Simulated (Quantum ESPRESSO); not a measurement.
**BP (F-43m): what a setting does to the phonons**

Wanted: convergence of the phonon frequencies of BP (F-43m).

Program: Quantum ESPRESSO 7.5. Level of theory: DFT LDA, scalar-relativistic, plane waves, PseudoDojo norm-conserving pseudopotentials. Results are calculated unless marked as measured.

The experiments to compare with:

For BP, zinc blende (metal-flux-grown single crystal, 100 K), “Thermal expansion coefficients of high thermal conducting BAs and BP materials” (2019, arxiv:1906.04101) gives, by single-crystal XRD (Mo K-alpha): lattice constant a (cubic a at 100 K) 4.5383 ± 0.0008 Å.

For BP, zinc blende (synthetic BP; powder or crystal not specified, 300 K), “Boron phosphide under pressure: in situ study by Raman scattering and X-ray diffraction” (2015, arxiv:1505.05714) gives, by Raman scattering, 514.5 nm, backscattering: Raman mode (TO at Gamma (T2), ambient spectrum) 794 cm⁻¹ [very weak band; the pressure fit in the same paper quotes about 797 cm-1].

Most raw output is cut from this account.

### 1. Starting point

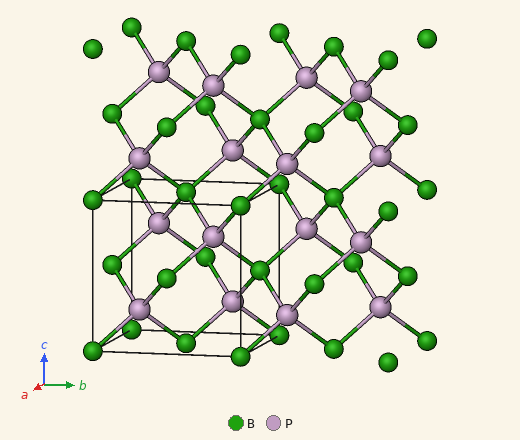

The starting structure, seen slightly off an axis (boron green, phosphorus pink). 1×2×2 cells are drawn. This picture shows the conventional cell, with its axes. Bonds to atoms that aren't drawn are left out. Some periodic images of atoms are drawn too.

As a file:

```cif
data_structure
_symmetry_space_group_name_H-M 'P 1'
_symmetry_Int_Tables_number 1
_cell_length_a 3.2089
_cell_length_b 3.2089
_cell_length_c 3.2089
_cell_angle_alpha 60.000
_cell_angle_beta 60.000
_cell_angle_gamma 60.000
_cell_volume 23.36
loop_
_atom_site_label
_atom_site_type_symbol
_atom_site_fract_x
_atom_site_fract_y
_atom_site_fract_z
_atom_site_occupancy
B1 B 0.00000 0.00000 0.00000 1
P2 P 0.25000 0.25000 0.25000 1
```

### 2. A first look

A cheap run with smearing and empty bands tells whether the crystal has a gap, which decides between fixed occupations and smearing later on.

The input, probe.in:

```
&CONTROL
  calculation = 'scf'
  prefix      = 'x'
  outdir      = './tmp'
  pseudo_dir  = './pseudo'
  tprnfor     = .true.
  tstress     = .true.
  verbosity   = 'high'
/
&SYSTEM
  ibrav       = 2
  celldm(1)   = 8.57557715
  nat         = 2
  ntyp        = 2
  ecutwfc     = 84.0
  occupations = 'smearing'
  smearing    = 'gaussian'
  degauss     = 0.01
/
&ELECTRONS
  conv_thr         = 1.0d-07
  mixing_beta      = 0.7
  electron_maxstep = 100
/
ATOMIC_SPECIES
 B      10.8100  B.upf
 P      30.9738  P.upf
ATOMIC_POSITIONS crystal
 B      0.000000000   0.000000000   0.000000000
 P      0.250000000   0.250000000   0.250000000
K_POINTS automatic
 6 6 6 0 0 0
```

On the command line:

```bash
$ OMP_NUM_THREADS=1 mpirun -n 8 pw.x -nk 8 -in probe.in > probe.out
```

Elapsed: 1.1 s, on 8 MPI ranks of Arm Neoverse V2, shared host.

Numbers from this step:

```
volume per atom   : 11.68 Å³
pressure          : -5.43 GPa
gap on the k-mesh : 1.315 eV
```

A gap of 1.3 eV opens on this mesh, so the crystal is taken as an insulator; the start stands at -5.4 GPa.

### 3. Relaxing the cell and atoms

The relaxation runs at a cutoff a fifth above that of the response, since stress converges more slowly with the basis than frequencies do. Forces and stress are brought to rest with tight thresholds.

The input, relax.in:

```
&CONTROL
  calculation   = 'vc-relax'
  prefix        = 'x'
  outdir        = './tmp'
  pseudo_dir    = './pseudo'
  tprnfor       = .true.
  tstress       = .true.
  forc_conv_thr = 2.0d-05
  etot_conv_thr = 1.0d-07
  nstep         = 40
/
&SYSTEM
  ibrav       = 2
  celldm(1)   = 8.57557715
  nat         = 2
  ntyp        = 2
  ecutwfc     = 101
  occupations = 'fixed'
  nbnd        = 6
/
&ELECTRONS
  conv_thr         = 1.0d-11
  mixing_beta      = 0.7
  electron_maxstep = 100
/
&IONS
/
&CELL
  press_conv_thr = 0.2
/
ATOMIC_SPECIES
 B      10.8100  B.upf
 P      30.9738  P.upf
ATOMIC_POSITIONS crystal
 B      0.000000000   0.000000000   0.000000000
 P      0.250000000   0.250000000   0.250000000
K_POINTS automatic
 10 10 10 0 0 0
```

On the command line:

```bash
$ OMP_NUM_THREADS=1 mpirun -n 8 pw.x -nk 8 -in relax.in > relax.out
```

Wall time 8.2 s (8 MPI ranks).

Step by step:

```tsv
step	energy less that of the first step (eV)	largest force (eV/Å)	pressure (GPa)	volume (Å³)
1	0.0000	0.0000	-5.55	23.36
2	-0.0135	0.0000	-0.93	22.71
3	-0.0138	0.0000	0.04	22.58
4	-0.0138	0.0000	0.00	22.59
5	-0.0138	0.0000	0.00	22.59
```

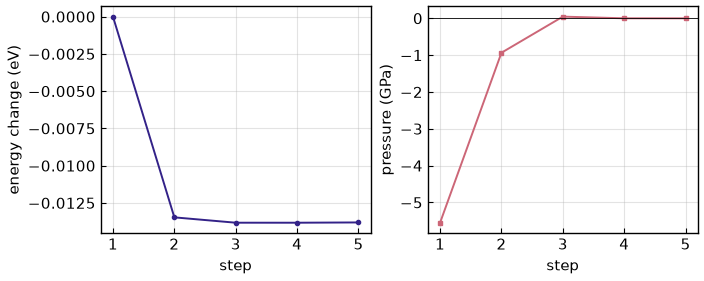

Energy and pressure along the relaxation.

```tsv
conventional cell, symmetrised	before	after	change
a (Å)	4.538	4.487	-1.1 %
b (Å)	4.538	4.487	-1.1 %
c (Å)	4.538	4.487	-1.1 %
volume (Å³/atom)	11.68	11.29	-3.3 %
```

Final coordinates:

```
CELL_PARAMETERS angstrom
-2.24355 0.00000 2.24355
0.00000 2.24355 2.24355
-2.24355 2.24355 0.00000
ATOMIC_POSITIONS crystal
B 0.00000 0.00000 0.00000
P 0.25000 0.25000 0.25000
```

The last row of the table of steps is pw.x's closing run on a basis chosen anew for the final cell, so its energy can jump.

Numbers from this step:

```yaml
volume_per_atom: 11.29 Å³
pressure: -0.001 GPa
gap_on_the_k_mesh: 1.163 eV
```

The volume changes by -3.3 % from the cell with which this run began.

### 4. Ground state

Perturbation theory inherits every error of the wavefunctions, so the threshold is set near the limit of the arithmetic. With a gap, occupations are fixed, which also allows the response to an electric field.

The input, scf.in:

```
&CONTROL
  calculation = 'scf'
  prefix      = 'x'
  outdir      = './tmp'
  pseudo_dir  = './pseudo'
  tprnfor     = .true.
  tstress     = .true.
/
&SYSTEM
  ibrav       = 2
  celldm(1)   = 8.47940402
  nat         = 2
  ntyp        = 2
  ecutwfc     = 84.0
  occupations = 'fixed'
  nbnd        = 6
/
&ELECTRONS
  conv_thr         = 1.0d-12
  mixing_beta      = 0.7
  electron_maxstep = 100
/
ATOMIC_SPECIES
 B      10.8100  B.upf
 P      30.9738  P.upf
ATOMIC_POSITIONS crystal
 B      0.000000000   0.000000000   0.000000000
 P      0.250000000   0.250000000   0.250000000
K_POINTS automatic
 12 12 12 0 0 0
```

On the command line:

```bash
$ OMP_NUM_THREADS=1 mpirun -n 8 pw.x -nk 8 -in scf.in > scf.out
```

Wall time 2.6 s (8 MPI ranks).

This step gave:

- pressure: -0.01 GPa
- gap on the k-mesh: 1.157 eV

The cell stands at -0.01 GPa, close enough for phonons.

### 5. Zone-centre response

At q = 0 one unit cell holds all displacements; symmetry groups them into irreducible representations that are solved one by one. The response to a field gives ε∞ and the Born charges, which polar modes need.

The input, ph.in:

```
phonons
&INPUTPH
  prefix = 'x'
  outdir = './tmp'
  fildyn = 'g.dyn'
  tr2_ph = 1.0d-18
  epsil  = .true.
/
0.000000000000 0.000000000000 0.000000000000
```

On the command line:

```bash
$ OMP_NUM_THREADS=1 mpirun -n 8 ph.x -nk 8 -in ph.in > ph.out
```

Run time: 25 s. Hardware: 8 MPI ranks.

Read from the output:

```yaml
miss_of_the_charge_sum_rule: 0.003640 e
largest_acoustic_frequency_at_the_zone_centre_before_the_sum_rule: -0.47 cm⁻¹
highest_optical_zone_centre_mode_no_lo_to_term: 821.2 cm⁻¹
lowest_optical_zone_centre_mode: 821.2 cm⁻¹
mean_high_frequency_dielectric_constant: 9.159
largest_born_charge_in_size_third_of_the_trace: 0.6452 e
```

Born charge (rows field, columns displacement), before the sum rule (e), principal values of the symmetric part by kind of site:

```tsv
atom	atoms with these values	low	middle	high	mean
B1	1	-0.6452	-0.6452	-0.6452	-0.6452
P2	1	0.6415	0.6415	0.6415	0.6415
```

In full for P2:

```
0.6415 0.0000 0.0000
0.0000 0.6415 0.0000
0.0000 0.0000 0.6415
```

High-frequency dielectric tensor:

```
9.16 0.00 0.00
0.00 9.16 0.00
0.00 0.00 9.16
```

The acoustic modes at Γ come out as far as 0.5 cm⁻¹ from zero, where they should vanish, a small numerical error; the Born charges miss their sum rule by 0.0036 e, which is good.

### 6. Zone-centre analysis

A rigid shift of the crystal must cost nothing, but grids and finite bases break this; the acoustic sum rule is imposed before the matrix is diagonalised again. With Born charges the intensities follow, and the static dielectric tensor.

The input, dynmat.in:

```
&INPUT
  fildyn = 'g.dyn'
  asr    = 'simple'
  fileig = 'dynmat.eig'
  lperm  = .true.
/
```

On the command line:

```bash
$ dynmat.x -in dynmat.in > dynmat.out
```

Run time: 0.45 s. Hardware: 1 thread.

This step gave:

```
mean static dielectric constant : 9.326
```

Unit eigenvectors of the mass-weighted matrix after the sum rule; no LO-TO term. The modes at Γ (shares of kinetic energy by element, %):

```tsv
mode	frequency (cm⁻¹)	symmetry	B %	P %
1	0.0	acoustic	26	74
2	0.0	acoustic	26	74
3	0.0	acoustic	26	74
4	821.2	T2	74	26
5	821.2	T2	74	26
6	821.2	T2	74	26
```

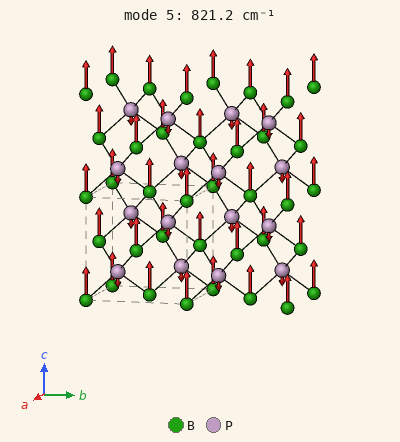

Displacement patterns of mode 5 at Γ; arrows are exaggerated. Bonds to atoms that aren't drawn are left out. 1×2×2 conventional cells are drawn. Some periodic images of atoms are drawn too.

Degenerate modes summed, no LO-TO term. Infrared lines, with heights relative to the strongest:

```tsv
position (cm⁻¹)	lines merged	label	IR intensity, relative
821	3	T2	100
```

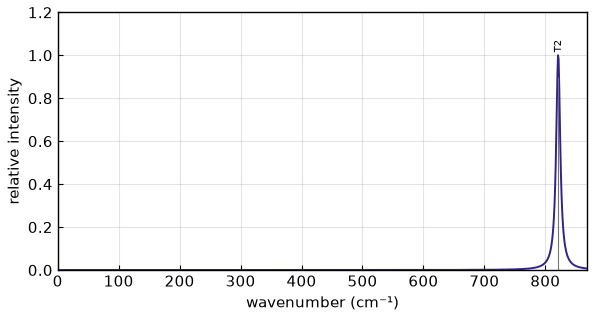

The infrared spectrum, broadened with Lorentzians of width 8 cm⁻¹; bars mark the lines.

Static dielectric tensor (ions relaxed, fixed cell):

```
9.33 0.00 0.00
0.00 9.33 0.00
0.00 0.00 9.33
```

The rule moves no optical mode by more than 0.1 cm⁻¹.

### 7. The LO-TO splitting (1 0 0)

A longitudinal polar mode sets up a macroscopic field that stiffens it; the term hangs on the direction from which q goes to zero.

The input, dynmat.in:

```
&INPUT
  fildyn = 'g.dyn'
  asr    = 'simple'
  fileig = 'dynmat.eig'
  q(1)   = 1.0
  q(2)   = 0.0
  q(3)   = 0.0
/
```

On the command line:

```bash
$ dynmat.x -in dynmat.in > dynmat.out
```

Wall time 0.45 s (1 thread).

Numbers from this step:

| Quantity | Value |
| --- | --- |
| highest mode moved by the LO-TO term | 828.6 cm⁻¹ |

Zone-centre frequencies as printed; negative means imaginary. Modes:

```tsv
mode	frequency (cm⁻¹)
1	0
2	0
3	0
4	821.2
5	821.2
6	828.6
```

The field moves one mode, from 821 to 829 cm⁻¹; the others stay.

### 8. Self-consistent run for the response, k mesh 4×4×4

The response is a sum over the zone, so the k mesh is scanned at a fixed cell.

Changes to scf.in since step 4:

```diff
@@ -29,2 +29,2 @@
 K_POINTS automatic
- 12 12 12 0 0 0
+ 4 4 4 0 0 0
```

On the command line:

```bash
$ OMP_NUM_THREADS=1 mpirun -n 8 pw.x -nk 8 -in scf.in > scf.out
```

Run time: 1 s. Hardware: 8 MPI ranks.

### 9. Zone-centre response, k mesh 4×4×4

It starts from a fresh copy of the ground state of step 8.

Changes to ph.in since step 5:

```diff
@@ -4,3 +4,3 @@
   outdir = './tmp'
-  fildyn = 'g.dyn'
+  fildyn = 's.dyn'
   tr2_ph = 1.0d-18
```

On the command line:

```bash
$ OMP_NUM_THREADS=1 mpirun -n 8 ph.x -nk 8 -in ph.in > ph.out
```

It took 4.6 s on 8 MPI ranks; 35 s of CPU time.

### 10. Ground state, k mesh 6×6×6

Changes to scf.in since step 8:

```diff
@@ -29,2 +29,2 @@
 K_POINTS automatic
- 4 4 4 0 0 0
+ 6 6 6 0 0 0
```

On the command line:

```bash
$ OMP_NUM_THREADS=1 mpirun -n 8 pw.x -nk 8 -in scf.in > scf.out
```

The job ended after 1.3 s (8 MPI ranks; 9.9 s of CPU time).

### 11. Linear response at Γ, k mesh 6×6×6

It starts from a fresh copy of the ground state of step 10.

ph.in is that of step 9.

On the command line:

```bash
$ OMP_NUM_THREADS=1 mpirun -n 8 ph.x -nk 8 -in ph.in > ph.out
```

It took 7.1 s on 8 MPI ranks.

### 12. Ground state, k mesh 8×8×8

Changes to scf.in since step 10:

```diff
@@ -29,2 +29,2 @@
 K_POINTS automatic
- 6 6 6 0 0 0
+ 8 8 8 0 0 0
```

On the command line:

```bash
$ OMP_NUM_THREADS=1 mpirun -n 8 pw.x -nk 8 -in scf.in > scf.out
```

Run time: 1.7 s. Hardware: 8 MPI ranks; 13 s of CPU time.

### 13. Zone-centre response, k mesh 8×8×8

It starts from a fresh copy of the ground state of step 12.

ph.in is that of step 11.

On the command line:

```bash
$ OMP_NUM_THREADS=1 mpirun -n 8 ph.x -nk 8 -in ph.in > ph.out
```

Wall time 12 s (8 MPI ranks); 94 s of CPU time.

### 14. Ground state, k mesh 10×10×10

Changes to scf.in since step 12:

```diff
@@ -29,2 +29,2 @@
 K_POINTS automatic
- 8 8 8 0 0 0
+ 10 10 10 0 0 0
```

On the command line:

```bash
$ OMP_NUM_THREADS=1 mpirun -n 8 pw.x -nk 8 -in scf.in > scf.out
```

Wall time 2 s (8 MPI ranks).

### 15. Zone-centre response, k mesh 10×10×10

It starts from a fresh copy of the ground state of step 14.

ph.in is that of step 13.

On the command line:

```bash
$ OMP_NUM_THREADS=1 mpirun -n 8 ph.x -nk 8 -in ph.in > ph.out
```

Wall time 17 s (8 MPI ranks).

### 16. Zone-centre response, k mesh 12×12×12

It starts from a fresh copy of the ground state of step 4.

ph.in is that of step 15.

Run time: 25 s. Hardware: 8 MPI ranks; 3.2 min of CPU time.

The highest optical mode without the LO-TO term lies at 821.2 cm⁻¹, -0.0 from the run before.

### 17. Self-consistent run for the response, k mesh 14×14×14

Changes to scf.in since step 14:

```diff
@@ -29,2 +29,2 @@
 K_POINTS automatic
- 10 10 10 0 0 0
+ 14 14 14 0 0 0
```

On the command line:

```bash
$ OMP_NUM_THREADS=1 mpirun -n 8 pw.x -nk 8 -in scf.in > scf.out
```

Wall time 3.5 s (8 MPI ranks).

### 18. Zone-centre response, k mesh 14×14×14

It starts from a fresh copy of the ground state of step 17.

ph.in is that of step 16.

On the command line:

```bash
$ OMP_NUM_THREADS=1 mpirun -n 8 ph.x -nk 8 -in ph.in > ph.out
```

The job ended after 34 s (8 MPI ranks).

The highest optical mode without the LO-TO term lies at 821.2 cm⁻¹, +0.0 from the run before.

### 19. Ground state, k mesh 16×16×16

Changes to scf.in since step 17:

```diff
@@ -29,2 +29,2 @@
 K_POINTS automatic
- 14 14 14 0 0 0
+ 16 16 16 0 0 0
```

On the command line:

```bash
$ OMP_NUM_THREADS=1 mpirun -n 8 pw.x -nk 8 -in scf.in > scf.out
```

Wall time 4.6 s (8 MPI ranks); 36 s of CPU time.

### 20. Linear response at Γ, k mesh 16×16×16

It starts from a fresh copy of the ground state of step 19.

ph.in is that of step 18.

On the command line:

```bash
$ OMP_NUM_THREADS=1 mpirun -n 8 ph.x -nk 8 -in ph.in > ph.out
```

Run time: 49 s. Hardware: 8 MPI ranks.

The highest optical mode without the LO-TO term lies at 821.2 cm⁻¹, +0.0 from the run before.

### 21. The series together: k divisions

No sum rule. Series, by row:

```tsv
k divisions (longest)	mode 1 (cm⁻¹)	mode 2 (cm⁻¹)	mode 3 (cm⁻¹)	mode 4 (cm⁻¹)	mode 5 (cm⁻¹)	mode 6 (cm⁻¹)	mean ε∞	pressure (GPa)	CPU time (s)
4	0.51	0.51	0.51	836.7	836.7	836.7	13.67	1.11	42.8
6	-0.45	-0.45	-0.45	823.3	823.3	823.3	10.34	0.13	65
8	-0.51	-0.51	-0.51	821.5	821.5	821.5	9.46	0.01	107.5
10	-0.91	-0.91	-0.91	821.2	821.2	821.2	9.222	-0.01	150.2
12	-0.47	-0.47	-0.47	821.2	821.2	821.2	9.159	-0.01	215.4
14	-0.69	-0.69	-0.69	821.2	821.2	821.2	9.143	-0.01	301.8
16	-0.71	-0.71	-0.71	821.2	821.2	821.2	9.139	-0.01	428.3
```

Shifts of the modes along the series. Frequency less that of the tightest run, optical mode 1 against k divisions:

```tsv
k divisions	frequency less that of the tightest run, optical mode 1 (cm⁻¹)
4.00	15.6
6.00	2.11
8.00	0.3
10.00	0.04
12.00	0
14.00	0
16.00	0
```

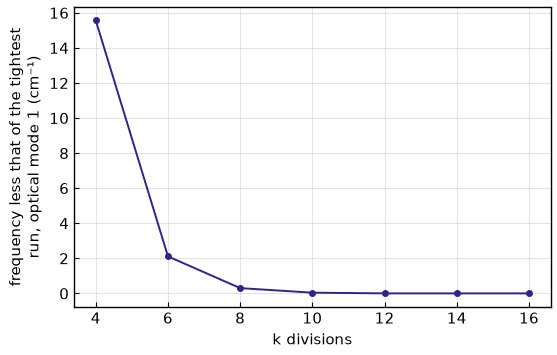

Frequency less that of the tightest run, optical mode 1 against k divisions.

The optical modes lie up to 15.6 cm⁻¹ from the reference run of the series, and 0.00 cm⁻¹ in the run next to it. These are the frequencies of ph.x before the sum rule.

### 22. Results

- space group after relaxation: F-43m
- volume per atom: 11.3 Å³
- gap on the k-mesh: 1.16 eV
- highest optical zone-centre mode (no LO-TO term): 821.2 cm⁻¹
- highest mode moved by the LO-TO term: 828.6 cm⁻¹
- mean high-frequency dielectric constant: 9.16
- largest Born charge in size (third of the trace): 0.645 e
- mean static dielectric constant: 9.33
- imaginary optical modes at the zone centre (no q mesh in this session): none
- shift between the two tightest values of k divisions: 0 cm⁻¹

In words: The step to the tightest k divisions moves no mode (acoustic ones at Γ apart) by more than 0.05 cm⁻¹, and from k divisions 8 on these modes hold within 1 cm⁻¹ of the tightest run. Over the series in k divisions the highest listed mode runs from 821.2 to 836.7 cm⁻¹ and the CPU time spans a factor of 10. At the LDA level the optical modes of BP (F-43m) at the zone centre (no LO-TO term) lie at 821 cm⁻¹. Along the directions run, the highest mode that the macroscopic field moves lies at 829 cm⁻¹. Lattice motion raises the mean dielectric constant from 9.159 to 9.326. The Lyddane-Sachs-Teller relation holds: (ωLO/ωTO)² is 1.02 and ε₀/ε∞ is 1.02. These are harmonic frequencies at zero temperature: anharmonic shifts and linewidths and thermal expansion are left out.

Comparison with the measured values:

| quantity | measured | LDA PseudoDojo norm-conserving, Quantum ESPRESSO |
| --- | --- | --- |
| lattice constant a (Å) | 4.5383 | 4.487 (-1.1 %) |
| Raman mode, TO at Gamma (T2), ambient … (cm⁻¹) | 794 | 821 (+3.4 %) |

Measured values from arxiv:1906.04101 (2019) and arxiv:1505.05714 (2015).

**Verdict.** The lattice constant a is off by -1.1 %: fair agreement. The Raman mode is off by +3.4 %: fair agreement. The grades are ours: good and fair within 0.7 and 1.5 % for the lattice constant a and 3 and 7 % for the Raman mode. Zero-point motion and thermal expansion (measured at up to 300 K) are not in the computed lattice constants and Raman mode.

[Host names and launcher messages were left out of these logs when they were recorded.]

[Logs are printed without paths, hosts, clocks, repeated set-up lines and the standing remarks that a program may print on its own settings, such as how far it seeks lower states.]

[Hosts, paths, dates, database ids (printed as entryN), source tags and the programs' standing remarks are cut or masked in the printed files.]
